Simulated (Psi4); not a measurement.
# A workflow on Cl2 (chlorine)

We compute a structure relaxation (HF/aug-cc-pVDZ), then vibrational wavenumbers (HF/aug-cc-pVDZ), then a single-point energy (MP2/def2-TZVPP) of Cl2 (chlorine). 

The results are computed with Psi4 1.11.

**Experimental background.**

Huber and Herzberg, Constants of Diatomic Molecules quotes, for the gas: bond length 1.9879 Å; harmonic wavenumber 559.72 cm⁻¹.

The runs below are set against these values where they give the same quantity.

### Step 1. The molecule

Cl2 has 2 atoms, charge 0, and is taken as a singlet. As SMILES, `ClCl`. Geometry: relaxed at PBE0-D4/def2-TZVP. The run starts from this shape.

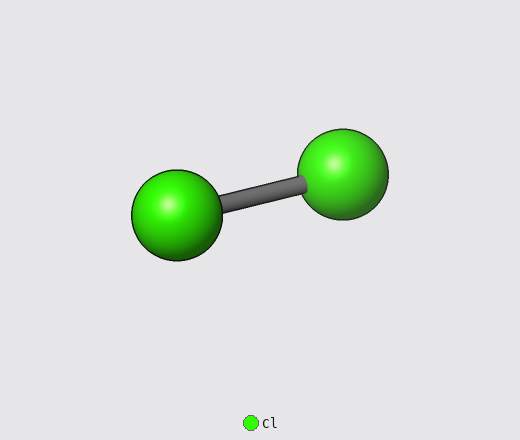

Viewed from a chosen angle; chlorine green.

### Step 2. A geometry optimisation at HF/aug-cc-pVDZ (density fitting) (run 1)

input.dat

```
memory 1600 mb

molecule {
  Cl
  Cl 1 R2

  R2 = 1.982422
  units angstrom
  symmetry c1
}

set reference rhf
set geom_maxiter 60

e_tot, wfn = opt('scf/aug-cc-pVDZ', return_wfn=True)
```

The run is started by

```console
$ psi4 -i input.dat -o output.dat -n 1
```

output.dat (excerpt; [...] marks lines left out):

```text
[...]
  Running in c1 symmetry.
[...]
  Nuclear repulsion =   77.144126671127552
[...]
  Multiplicity = 1
[...]
  Nalpha       = 17
  Nbeta        = 17
[...]
    Number of basis functions: 54
[...]
   @DF-RHF iter   1:  -918.95160889318925   -1.07477e-01   2.69343e-03 ADIIS/DIIS
[...]
   @DF-RHF iter   6:  -918.96586382148519   -9.43601e-12   5.02669e-09 DIIS
[...]
    Orbital Energies [Eh]
    ---------------------
    Doubly Occupied:
       1A   -104.899796     2A   -104.899796     3A    -10.623359
       4A    -10.623264     5A     -8.091561     6A     -8.091345
       7A     -8.086282     8A     -8.086282     9A     -8.086272
      10A     -8.086272    11A     -1.220094    12A     -1.021153
      13A     -0.597558    14A     -0.569247    15A     -0.569247
      16A     -0.448184    17A     -0.448184
[...]
  @DF-RHF Final Energy:  -918.96586382148519
   => Energetics <=
    Nuclear Repulsion Energy =             76.2047594412978668
    One-Electron Energy =               -1421.4454520872650392
    Two-Electron Energy =                 426.2748288244819150
    Total Energy =                       -918.9658638214851862
[...]
 Multipole Moments:
 ------------------------------------------------------------------------------------
     Multipole            Electronic (a.u.)      Nuclear  (a.u.)        Total (a.u.)
 ------------------------------------------------------------------------------------
 L = 1.  Multiply by 2.5417464519 to convert [e a0] to [Debye]
 Dipole X            :         -0.0000000            0.0000000           -0.0000000
 Dipole Y            :          0.0000000            0.0000000            0.0000000
 Dipole Z            :          0.0000000            0.0000000            0.0000000
 Magnitude           :                                                    0.0000000
[...]
  -Total Gradient:
     Atom            X                  Y                   Z
    ------   -----------------  -----------------  -----------------
       1       -0.000000000000     0.000000000000     0.000201359778
       2        0.000000000000    -0.000000000000    -0.000201359786
[...]
    Final optimized geometry and variables:
    Molecular point group: c1
    Full point group: D_inf_h
    Geometry (in Angstrom), charge = 0, multiplicity = 1:
    CL
    CL            1          R2
    R2        =    2.0068590860
    Psi4 run time: 0:00:02.74
[...]
```

On the terminal:

```text
Optimizer: Optimization complete!
```

Wall time 3.9 s (1 thread of Intel Xeon 6975P-C (Granite Rapids), shared host); peak memory 0.26 GiB.

Steps, from the record of the run:

| step | energy from the first frame kept (eV) | largest force (eV/Å) |
| --- | --- | --- |
| 0 | 0.0000 | 0.5985 |
| 1 | -0.0065 | 0.1878 |
| 2 | -0.0073 | 0.0104 |

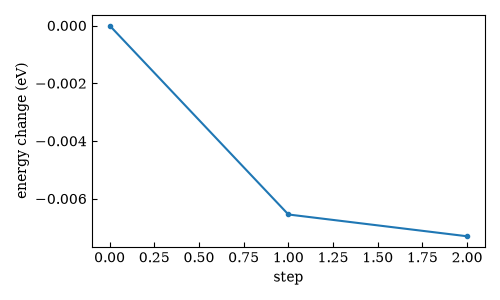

Energy along the run.

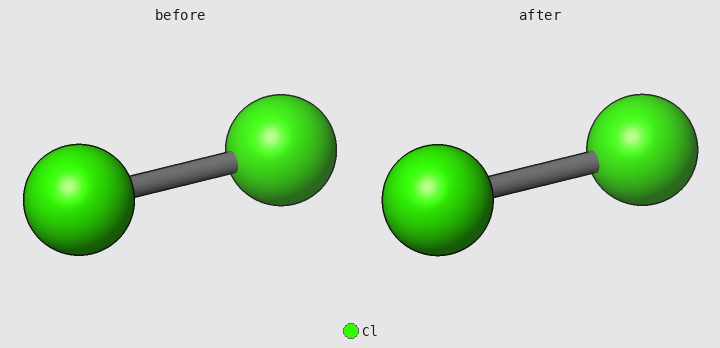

Before and after, at one scale.

After the run. Bond lengths: Cl1–Cl2 2.007 Å.

### Step 3. Vibrational wavenumbers at HF/aug-cc-pVDZ (run 2)

job.py

```python
import psi4

psi4.set_memory('1600 MB')
psi4.set_num_threads(1)
psi4.set_output_file('psi4.out', False)

molecule = psi4.geometry("""
Cl     0.856115    -0.285071     0.438945
Cl    -0.856115     0.285071    -0.438945
symmetry c1
""")

psi4.set_options({
    'basis': 'aug-cc-pVDZ',
    'reference': 'rhf',
    't': 298.15,
    'rotational_symmetry_number': 2,
    'scf_type': 'pk',
})

e, wfn = psi4.frequencies('hf', molecule=molecule, return_wfn=True)
print(f'total energy {e:.8f} hartree = {e * 27.211386:.5f} eV')
print('wavenumbers / cm^-1:', wfn.frequencies().np.round(1))
for k, v in sorted(psi4.core.scalar_variables().items()):
    print(f'{k:45s} {v:18.10f}')
```

The run is started by

```console
$ python job.py
```

psi4.out (excerpt; [...] marks lines left out):

```text
[...]
  Running in c1 symmetry.
[...]
  Nuclear repulsion =   76.204750605333544
[...]
  Multiplicity = 1
[...]
  Nalpha       = 17
  Nbeta        = 17
[...]
    Number of basis functions: 54
[...]
   @RHF iter   1:  -918.95276437424377   -1.46070e-01   2.63040e-03 ADIIS/DIIS
[...]
  -Total Gradient:
     Atom            X                  Y                   Z
    ------   -----------------  -----------------  -----------------
       1        0.000190156154     0.000000000000    -0.000000000000
       2       -0.000190156155    -0.000000000000     0.000000000000
[...]
   @RHF iter   8:  -918.96615140926247   -7.50333e-12   5.94551e-09 DIIS
[...]
  @RHF Final Energy:  -918.96615140926247
   => Energetics <=
    Nuclear Repulsion Energy =             76.2047506053335439
    One-Electron Energy =               -1421.4463612498666407
    Two-Electron Energy =                 426.2754592352705458
    Total Energy =                       -918.9661514092624657
[...]
 Multipole Moments:
 ------------------------------------------------------------------------------------
     Multipole            Electronic (a.u.)      Nuclear  (a.u.)        Total (a.u.)
 ------------------------------------------------------------------------------------
 L = 1.  Multiply by 2.5417464519 to convert [e a0] to [Debye]
 Dipole X            :          0.0000000            0.0000000            0.0000000
 Dipole Y            :         -0.0000000            0.0000000           -0.0000000
 Dipole Z            :          0.0000000            0.0000000            0.0000000
 Magnitude           :                                                    0.0000000
[...]
  ==> Harmonic Vibrational Analysis <==
[...]
  Freq [cm^-1]                 593.6529
[...]
  IR activ [km/mol]             0.0000
[...]
  Total E_0, Enthalpy at 0 [K]                                                         -918.96479897 [Eh]
[...]
  Total H, Enthalpy at  298.15 [K]                                                     -918.96133084 [Eh]
[...]
  Total G, Gibbs energy at  298.15 [K]                                                 -918.98659029 [Eh]
[...]
```

Standard output:

```text
Warning: used thermodynamics relations inappropriate for low-frequency modes: ['593.6529']
total energy -918.96615141 hartree = -25006.34267 eV
wavenumbers / cm^-1: [593.7]
CURRENT ENERGY                                   -918.9661514093
CURRENT REFERENCE ENERGY                         -918.9661514093
DD SOLVATION ENERGY                                 0.0000000000
ENTHALPY                                         -918.9613308382
ENTHALPY CORRECTION                                 0.0048205710
GIBBS FREE ENERGY                                -918.9865902920
GIBBS FREE ENERGY CORRECTION                       -0.0204388827
HF KINETIC ENERGY                                 919.0096910527
HF POTENTIAL ENERGY                             -1837.9758424620
HF TOTAL ENERGY                                  -918.9661514093
HF VIRIAL RATIO                                     1.9999526233
NUCLEAR REPULSION ENERGY                           76.2047506053
ONE-ELECTRON ENERGY                             -1421.4463612499
PCM POLARIZATION ENERGY                             0.0000000000
PE ENERGY                                           0.0000000000
SCF ITERATION ENERGY                             -918.9661514093
SCF ITERATIONS                                      8.0000000000
SCF TOTAL ENERGY                                 -918.9661514093
THERMAL ENERGY                                   -918.9622750228
THERMAL ENERGY CORRECTION                           0.0038763865
TWO-ELECTRON ENERGY                               426.2754592353
ZERO K ENTHALPY                                  -918.9647989685
ZPVE                                                0.0013524408
```

It took 35 s on 1 thread of Intel Xeon 6975P-C (Granite Rapids), shared host; peak memory 0.39 GiB.

### Step 4. The energy at MP2/def2-TZVPP (density fitting, density fitting for correlation) (run 3)

cl2.inp

```
memory 1600 mb

molecule geom {
  Cl     0.856115    -0.285071     0.438945
  Cl    -0.856115     0.285071    -0.438945
  symmetry c1
}

set basis def2-TZVPP
set reference rhf
set num_frozen_docc 10

energy('mp2')
```

The run is started by

```console
$ psi4 cl2.inp cl2.out -n 1
```

cl2.out (excerpt; [...] marks lines left out):

```text
[...]
  Running in c1 symmetry.
[...]
  Nuclear repulsion =   76.204750605333544
[...]
  Multiplicity = 1
[...]
  Nalpha       = 17
  Nbeta        = 17
[...]
    Number of basis functions: 84
[...]
   @DF-RHF iter   1:  -918.96603092090754   -1.89175e-01   2.74542e-03 DIIS/ADIIS
[...]
   @DF-RHF iter   9:  -918.98256792164170   -1.02318e-12   2.41548e-09 DIIS
[...]
    Orbital Energies [Eh]
    ---------------------
    Doubly Occupied:
       1A   -104.895235     2A   -104.895232     3A    -10.619758
       4A    -10.619600     5A     -8.086656     6A     -8.086411
       7A     -8.084075     8A     -8.084075     9A     -8.084070
      10A     -8.084070    11A     -1.212522    12A     -1.016291
      13A     -0.593606    14A     -0.566394    15A     -0.566394
      16A     -0.444476    17A     -0.444476
[...]
  @DF-RHF Final Energy:  -918.98256792164170
   => Energetics <=
    Nuclear Repulsion Energy =             76.2047506053335439
    One-Electron Energy =               -1421.6079598708327012
    Two-Electron Energy =                 426.4206413438574259
    Total Energy =                       -918.9825679216417029
[...]
 Multipole Moments:
 ------------------------------------------------------------------------------------
     Multipole            Electronic (a.u.)      Nuclear  (a.u.)        Total (a.u.)
 ------------------------------------------------------------------------------------
 L = 1.  Multiply by 2.5417464519 to convert [e a0] to [Debye]
 Dipole X            :         -0.0000000            0.0000000           -0.0000000
 Dipole Y            :          0.0000000            0.0000000            0.0000000
 Dipole Z            :         -0.0000000            0.0000000           -0.0000000
 Magnitude           :                                                    0.0000000
[...]
```

Run time: 1.6 s. Hardware: 1 thread of Intel Xeon 6975P-C (Granite Rapids), shared host; peak memory 0.21 GiB.

### Step 5. Summary of results

| quantity | value |
| --- | --- |
| run 1, HF/aug-cc-pVDZ: total energy at the end | -918.96586 Eh |
| run 1, HF/aug-cc-pVDZ: dipole moment | 0.00 D |
| run 1, HF/aug-cc-pVDZ: HOMO energy | -12.20 eV |
| run 1, HF/aug-cc-pVDZ: LUMO energy | 0.43 eV |
| run 1, HF/aug-cc-pVDZ: HOMO–LUMO gap | 12.63 eV |
| run 1, HF/aug-cc-pVDZ: bond length | 2.007 Å |
| run 2, HF/aug-cc-pVDZ: total energy | -918.96615 Eh |
| run 2, HF/aug-cc-pVDZ: HOMO energy | -12.19 eV |
| run 2, HF/aug-cc-pVDZ: HOMO–LUMO gap | 12.62 eV |
| run 2, HF/aug-cc-pVDZ: harmonic wavenumber | 594 cm⁻¹ |
| run 2, HF/aug-cc-pVDZ: zero-point energy | 3.6 kJ/mol |
| run 2, HF/aug-cc-pVDZ: ideal-gas entropy at 298.15 K (symmetry number 2 as used) | 53.2 cal/(mol K) |
| run 3, MP2/def2-TZVPP: total energy | -919.36215 Eh |
| run 3, MP2/def2-TZVPP: HOMO energy (Hartree–Fock orbitals) | -12.09 eV |
| run 3, MP2/def2-TZVPP: LUMO energy (Hartree–Fock orbitals) | 1.00 eV |
| run 3, MP2/def2-TZVPP: HOMO–LUMO gap (Hartree–Fock orbitals) | 13.09 eV |
| run 3, MP2/def2-TZVPP: correlation energy (10 core orbitals frozen) | -379.6 mEh |

What this shows: The optimisation (run 1, HF/aug-cc-pVDZ) took 3 steps and changed the energy by -0.007 eV. The one mode (run 2, HF/aug-cc-pVDZ) is real, so the shape is a minimum at this level. At HF/aug-cc-pVDZ: The measured harmonic wavenumber is 560 cm⁻¹ (Huber and Herzberg, Constants of Diatomic Molecules); the computed value is 34 cm⁻¹ (6 %) too high.
